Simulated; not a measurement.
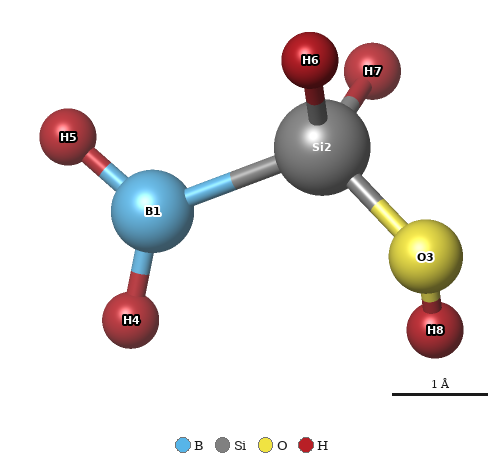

*The input geometry (ball-and-stick view, seen at a tilt; atoms are numbered from 1 in the order of the input).*

Single-point calculation of BSiH5O

The run: single-point calculation of BSiH5O. Method and program: RKS PBE0-D4/def2-TZVPP.

The geometry is a minimum found at another level. The geometry comes from this level: PBE0-D4/def2-TZVP.

**Log**
```
Functional definition: PBE0
  name "PBE0"
  cite "Adamo & Barone, J. Chem. Phys. 110, 6158 (1999) doi:10.1063/1.478522"
  cite "Perdew, Burke & Ernzerhof, Phys. Rev. Lett. 77, 3865 (1996) doi:10.1103/PhysRevLett.77.3865"
  parent pbe
  parameter a = 0.25
  parameter kappa = 0.804
  parameter beta = 0.06672455060314922
  exchange = (1 - a)*pbe_x(kappa = kappa, mu = beta*pi^2/3) + a*exact_x
  correlation = pbe_c(beta = beta)
906 factors; their error is unknown
mean field evaluation 1: about -10672.5375 eV, gradient 5.2e1 eV
mean field evaluation 2: about -10665.4567 eV, gradient 8.1e1 eV
mean field evaluation 4: about -10676.9991 eV, gradient 1.9e0 eV
mean field evaluation 8: about -10677.0111 eV, gradient 6.9e-2 eV
mean field evaluation 16: about -10677.0277 eV, gradient 5.2e-5 eV
mean field -10677.02768496 eV, -392.3735302729 hartree, gradient 5.2e-5 eV, S^2 0.000000; 0 other end points of the search recorded, 0 dependent functions left out
reference -10677.02771703 eV, -392.3735314514 hartree; 16, 16 occupied and 158, 158 virtual orbitals, 906 factors
Total energy: -10677.12341027 eV, -392.3770481131 hartree
```

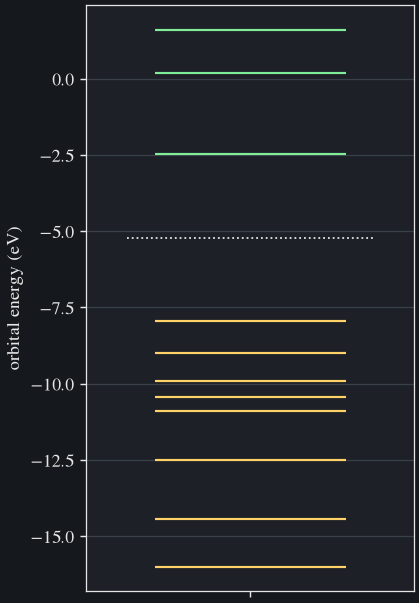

*Orbital energies near the frontier; the dotted line parts filled from empty levels, and levels within 0.02 eV of each other stand side by side.*

Highest filled −7.96 eV, lowest empty −2.47 eV, 5.49 eV apart.

This output came from the following input.

**Input file**
```yaml
crystal:
  periodic: [false, false, false]
  atoms:
    - {symbol: B, position_ang: [-0.946872, 0.626057, -0.785807]}
    - {symbol: Si, position_ang: [0.612127, 0.066797, 0.342957]}
    - {symbol: O, position_ang: [0.407402, -1.302969, 1.248493]}
    - {symbol: H, position_ang: [-1.887264, -0.076462, -1.022340]}
    - {symbol: H, position_ang: [-0.933232, 1.706229, -1.302780]}
    - {symbol: H, position_ang: [0.985134, 1.122509, 1.320342]}
    - {symbol: H, position_ang: [1.754017, -0.083170, -0.617574]}
    - {symbol: H, position_ang: [0.008708, -2.059003, 0.816708]}
basis:
  gaussian: {orbitals: def2-TZVPP}
hamiltonian: {xc: pbe0, dispersion: d4}
output: {orbitals: {seedname: orbitals}}
```

Run as:
```bash
dft run in.yaml --threads 2 --pin off --events-out ev --progress --plain --max-ram 4352MiB
```

**Results in brief**

- outcome: converged
- total energy: −10677.1234 eV
- mean-field energy: −10677.0277 eV
- dispersion energy: −0.0957 eV
- SCF solution under orbital rotations: stable
- HOMO: −7.96 eV
- LUMO: −2.47 eV
- hardware: 2 threads of Intel Xeon, 11 GiB of memory available, shared host
- wall time: 1.4 s (CPU time 2.6 s)
- peak memory: 0.33 GiB
